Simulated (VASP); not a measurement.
# InSe: the band gap up a ladder of functionals, part 6 of 6

Aim: the band gap of InSe at many levels of theory on one cell, with the cost of each. LASPH is on for some levels and off for others; the table marks which. The start is a computed cell from the Materials Project.

VASP 6.6.1, plane waves and PAW; the level of theory is named at each step.

So far, least gap on mesh and path (eV): step 2 (bands, level LDA, k 4×4×1) 0.503; step 9 (bands, level HSE06, k 4×4×1) 1.49; step 10 (bands, level r2SCAN0, k 4×4×1) 2.37; step 11 (bands, level PBE0, k 4×4×1) 2.12; step 12 (bands, level PBEsol + SOC) 0.597.

### 13. Bands with TB-mBJ + SOC

This step: TB-mBJ, spin-orbit coupling; plane waves and PAW (In_d, Se) (VASP 6.6.1).

INCAR

```
SYSTEM = InSe
PREC = Accurate
ENCUT = 400
EDIFF = 1E-06
NELM = 150
ISMEAR = 0
SIGMA = 0.02
LREAL = .FALSE.
ALGO = Normal
METAGGA = MBJ
LASPH = .TRUE.
LNONCOLLINEAR = .TRUE.
MAGMOM = 0 0 0 0 0 0 0 0 0 0 0 0 0 0 0 0 0 0 0 0 0 0 0 0
NBANDS = 94
GGA_COMPAT = .FALSE.
LSORBIT = .TRUE.
LORBIT = 11
LWAVE = .FALSE.
LCHARG = .FALSE.
KPAR = 2
NCORE = 4
```

POSCAR

```
InSe
1.0
    4.0473293151      0.0000000000      0.0000000000
   -2.0236646576      3.5050900044      0.0000000000
    0.0000000000      0.0000000000     18.0520649100
In Se
4 4
Direct
    0.0000000000      0.0000000000      0.5773936800
    0.0000000000      0.0000000000      0.4226063200
    0.3333333300      0.6666666700      0.9226095100
    0.3333333300      0.6666666700      0.0773904900
    0.6666666700      0.3333333300      0.8530000700
    0.6666666700      0.3333333300      0.1469999300
    0.3333333300      0.6666666700      0.6470157200
    0.3333333300      0.6666666700      0.3529842800
```

KPOINTS

```
Automatic mesh
0
Gamma
5 5 1
0 0 0
```

KPOINTS_OPT

```
Line mode
12
Line-mode
Reciprocal
  0.00000000   0.00000000   0.00000000 GAMMA
  0.50000000   0.00000000   0.00000000 M

  0.50000000   0.00000000   0.00000000 M
  0.33333333   0.33333333   0.00000000 K

  0.33333333   0.33333333   0.00000000 K
  0.00000000   0.00000000   0.00000000 GAMMA

  0.00000000   0.00000000   0.00000000 GAMMA
  0.00000000   0.00000000   0.50000000 A

  0.00000000   0.00000000   0.50000000 A
  0.50000000   0.00000000   0.50000000 L

  0.50000000   0.00000000   0.50000000 L
  0.33333333   0.33333333   0.50000000 H

  0.33333333   0.33333333   0.50000000 H
  0.00000000   0.00000000   0.50000000 A

  0.50000000   0.00000000   0.50000000 L
  0.50000000   0.00000000   0.00000000 M

  0.33333333   0.33333333   0.00000000 K
  0.33333333   0.33333333   0.50000000 H
```

The projector-augmented-wave data sets are In_d and Se (PBE family, release 64).

Command:

```
mpirun -np 8 vasp_ncl
```

Numbers of over 12 decimals in the logs are rounded to 6 here.

The program printed:

```text
[... set-up lines as in an earlier step ...]
 entering main loop
       N       E                     dE             d eps       ncg     rms          rms(c)
DAV:   1     0.238903914101E+04    0.23890E+04   -0.28356E+04  1316   0.146E+03
DAV:   2     0.174067502289E+04   -0.64836E+03   -0.62905E+03  1316   0.406E+02
DAV:   3     0.162376450834E+04   -0.11691E+03   -0.11257E+03  1516   0.196E+02
DAV:   4     0.161427708010E+04   -0.94874E+01   -0.93562E+01  1584   0.544E+01
[...]
DAV:  61     0.162280517442E+04   -0.95558E-05   -0.16178E-10   748   0.846E-05    0.283E-05
DAV:  62     0.162280516237E+04   -0.12040E-04   -0.16013E-10   748   0.666E-05    0.480E-05
DAV:  63     0.162280516294E+04    0.56500E-06   -0.10172E-10   748   0.620E-05
   1 F= 0.16228052E+04 E0= 0.16228052E+04  d E =-.198770E-21  mag=    -0.0000     0.0000     0.0000
 Start KPOINTS_OPT (optional k-point list driver)
k-point batch [1-7\108]
       N       E                     dE             ncg
DAV:   1     0.205919000112E+04   -0.24350E+02     1324
DAV:   2    -0.256894056823E+04   -0.46281E+04     1332
DAV:   3    -0.348106006381E+04   -0.91212E+03     1542
DAV:   4    -0.355103911576E+04   -0.69979E+02     1576
[...]
DAV:   8    -0.355420321413E+04   -0.31740E-03     2376
DAV:   9    -0.355420323166E+04   -0.17535E-04     2112
DAV:  10    -0.355420323246E+04   -0.79895E-06     1184
[...]
k-point batch [106-108\108]
       N       E                     dE             ncg
DAV:   1     0.935033264065E+04   -0.57053E+04      580
DAV:   2     0.737175028669E+04   -0.19786E+04      580
DAV:   3     0.702885405585E+04   -0.34290E+03      646
DAV:   4     0.700264074971E+04   -0.26213E+02      656
[...]
DAV:   8     0.700126370050E+04   -0.24527E-03     1072
DAV:   9     0.700126369209E+04   -0.84088E-05      840
DAV:  10     0.700126369134E+04   -0.75222E-06      552
```

Elapsed: 8 min, on 8 MPI ranks of Intel Xeon 6975P-C (Granite Rapids), shared host; peak memory 3.4 GiB.

OUTCAR, selected parts (step 13):

```text
  Total     -282.0892654   -282.0892654   -286.1450498      0.0000000      0.0000000      0.0000000
  in kB    -1764.8286229  -1764.8286229  -1790.2027341      0.0000000      0.0000000      0.0000000
  external PRESSURE =   -1773.2866599 kB  Pullay stress =       0.0000000 kB

 POSITION                                       TOTAL-FORCE (eV/Angst)
 -----------------------------------------------------------------------------------
      0.00000      0.00000     10.42315         0.000000      0.000000     -1.413956
      0.00000      0.00000      7.62892         0.000000      0.000000      1.413956
     -0.00000      2.33673     16.65501         0.000000     -0.000000      1.425941
     -0.00000      2.33673      1.39706         0.000000     -0.000000     -1.425941
      2.02366      1.16836     15.39841        -0.000000      0.000000     -0.264496
      2.02366      1.16836      2.65365        -0.000000      0.000000      0.264496
     -0.00000      2.33673     11.67997         0.000000      0.000000      0.263922
     -0.00000      2.33673      6.37210         0.000000     -0.000000     -0.263922
 -----------------------------------------------------------------------------------
    total drift:                                0.000016     -0.000010      0.000000

  FREE ENERGIE OF THE ION-ELECTRON SYSTEM (eV)
  ---------------------------------------------------
  free  energy   TOTEN  =      1622.8051629397 eV

  energy  without entropy=     1622.8051629397  energy(sigma->0) =     1622.80516294

 magnetization (x)
# of ion       s       p       d       tot
------------------------------------------
    1        0.000   0.000   0.000   0.000
    2       -0.000  -0.000   0.000  -0.000
    3        0.000  -0.000   0.000  -0.000
    4       -0.000   0.000   0.000   0.000
    5       -0.000  -0.000  -0.000  -0.000
    6        0.000   0.000   0.000   0.000
    7        0.000  -0.000  -0.000  -0.000
    8        0.000   0.000   0.000   0.000
--------------------------------------------------
tot          0.000  -0.000  -0.000  -0.000

 magnetization (y)
# of ion       s       p       d       tot
------------------------------------------
    1        0.000   0.000   0.000   0.000
    2        0.000   0.000   0.000   0.000
    3        0.000   0.000   0.000   0.000
    4       -0.000   0.000   0.000  -0.000
    5        0.000   0.000   0.000   0.000
    6        0.000   0.000   0.000   0.000
    7        0.000   0.000   0.000   0.000
    8        0.000   0.000  -0.000  -0.000
--------------------------------------------------
tot          0.000   0.000  -0.000   0.000

 magnetization (z)
# of ion       s       p       d       tot
------------------------------------------
    1        0.000   0.000   0.000   0.000
    2        0.000   0.000  -0.000   0.000
    3       -0.000  -0.000   0.000  -0.000
    4       -0.000  -0.000  -0.000  -0.000
    5        0.000   0.000   0.000   0.000
    6        0.000  -0.000   0.000  -0.000
    7        0.000   0.000  -0.000   0.000
    8        0.000  -0.000  -0.000  -0.000
--------------------------------------------------
tot          0.000  -0.000   0.000   0.000

[... 2 parts as in an earlier step ...]

[... 1 further part left out ...]
[key lines of the parts left out:]
E-fermi :   3.3624
```

The electronic bands at the labelled points (eV, zero at the valence-band top; v1 is the highest filled band, c1 the lowest empty one):

| point | v4 | v3 | v2 | v1 | c1 | c2 | c3 | c4 |
| --- | --- | --- | --- | --- | --- | --- | --- | --- |
| Γ | -0.69 | -0.69 | 0.00 | 0.00 | 1.58 | 1.58 | 2.11 | 2.11 |
| M | -1.28 | -1.28 | -1.19 | -1.19 | 2.22 | 2.22 | 2.36 | 2.36 |
| K | -1.45 | -1.42 | -1.36 | -1.34 | 2.56 | 2.58 | 2.59 | 2.61 |
| Γ | -0.69 | -0.69 | 0.00 | 0.00 | 1.58 | 1.58 | 2.11 | 2.11 |
| A | -0.37 | -0.37 | -0.35 | -0.35 | 1.86 | 1.86 | 1.88 | 1.88 |
| L | -1.23 | -1.23 | -1.22 | -1.22 | 2.21 | 2.21 | 2.25 | 2.25 |
| H | -1.45 | -1.40 | -1.36 | -1.32 | 2.56 | 2.58 | 2.59 | 2.60 |
| A | -0.37 | -0.37 | -0.35 | -0.35 | 1.86 | 1.86 | 1.88 | 1.88 |
| jump to L | -1.23 | -1.23 | -1.22 | -1.22 | 2.21 | 2.21 | 2.25 | 2.25 |
| M | -1.28 | -1.28 | -1.19 | -1.19 | 2.22 | 2.22 | 2.36 | 2.36 |
| jump to K | -1.45 | -1.42 | -1.36 | -1.34 | 2.56 | 2.58 | 2.59 | 2.61 |
| H | -1.45 | -1.40 | -1.36 | -1.32 | 2.56 | 2.58 | 2.59 | 2.60 |

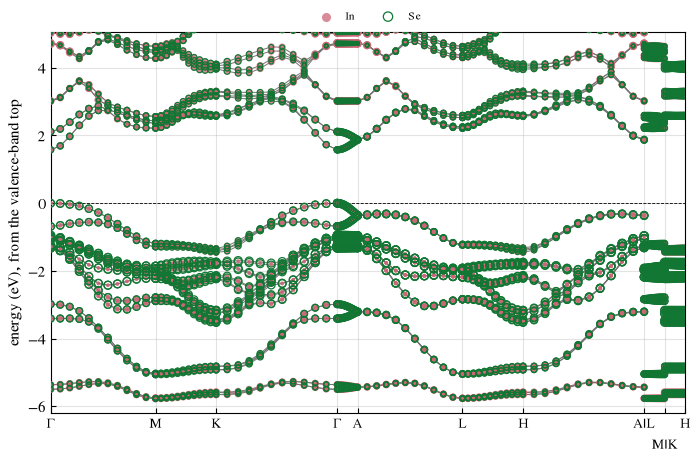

Electronic bands along the path; dots are coloured as in the legend, and their area grows with the weight.

The gap is 1.58 eV, direct at Γ. Against TB-mBJ that is -0.03 eV, on another mesh; this run took 6.0 times the core time.

### 14. The ladder as a table

This step: ladder of functionals on one cell; plane waves and PAW (VASP 6.6.1).

No new run; the numbers come from the runs before.

A gap of 0 means none; cost is the wall time of each run, as given at its step, times its ranks, without the set-up around it; LASPH differs between rows, which moves results and costs too. Results by level, by row:

```csv
level,gap (eV),least direct gap (eV),pressure (GPa),cost (core minutes),LASPH
LDA,0.503,0.503,-1.92,5.6,off
PBEsol,0.622,0.622,-0.54,5.47,off
r2SCAN,1.127,1.127,0.05,16.8,on
TB-mBJ,1.608,1.608,-,10.7,on
AM05,0.697,0.697,-0.1,5.6,off
BLYP,0.661,0.661,4.2,6,off
HSE06,1.489,1.489,-,96.8,on
r2SCAN0,2.366,2.366,-,130,on
PBE0,2.118,2.118,-,139,on
PBEsol + SOC,0.597,0.597,-0.72,39.3,on
TB-mBJ + SOC,1.577,1.577,-,64,on
```

### 15. Outcome

- gap, LDA: 0.503 eV
- gap, PBEsol: 0.622 eV
- gap, r2SCAN: 1.13 eV
- gap, TB-mBJ: 1.61 eV
- gap, AM05: 0.697 eV
- gap, BLYP: 0.661 eV
- gap, HSE06: 1.49 eV
- gap, r2SCAN0: 2.37 eV
- gap, PBE0: 2.12 eV
- gap, PBEsol + SOC: 0.597 eV
- gap, TB-mBJ + SOC: 1.58 eV

In words: For InSe, without spin-orbit coupling, the functional decides between a gap of 0.503 eV (LDA) and 2.37 eV (r2SCAN0), while across these levels the cost spans a factor of 26. HSE06 moves the gap by +0.87 eV from PBEsol, at about 18 times the core time, though on fewer points of the path. On r2SCAN the gap grows with the share of exact exchange: 1.13 eV at none, 2.37 eV at 0.25. PBE0 and HSE06 hold the same share of exact exchange; keeping its long-range part moves the gap by +0.63 eV, a figure that converges slowly with the mesh. Spin-orbit coupling changes the PBEsol gap by -0.02 eV (the two runs use different meshes). Adding the spin-orbit shift of PBEsol (-0.02 eV) to levels run without it gives estimates of 1.46 eV for HSE06, 2.34 eV for r2SCAN0 and 2.09 eV for PBE0; the shift need not carry over unchanged. TB-mBJ lands +0.12 eV from HSE06 at 11 % of its cost. All levels use one geometry, and one mesh but for spin-orbit runs, kept coarse to afford the hybrids, so no gap here is fully converged. Costs come from a shared host, and the hybrids use PRECFOCK = Fast. These are single-particle gaps of a static lattice, without excitons or temperature. LASPH is on for some levels and off for others, so differences between them are not the functional's alone. The spin-orbit shifts include the switch to LASPH.

[Lines on the potential files, build, host, timing and source positions are cut from VASP's logs without a mark.]

[Logs are printed without paths, hosts, clocks, repeated set-up lines and the standing remarks that a program may print on its own settings, such as how far it seeks lower states.]

[Hosts, paths, dates, database ids (printed as entryN), source tags and the programs' standing remarks are cut or masked in the printed files.]

[A measured line is paired with the nearest computed mode of its activity, which favours agreement.]

[In band tables of VASP the shares of atoms and orbitals are scaled to a sum of 1 inside the atoms' spheres.]
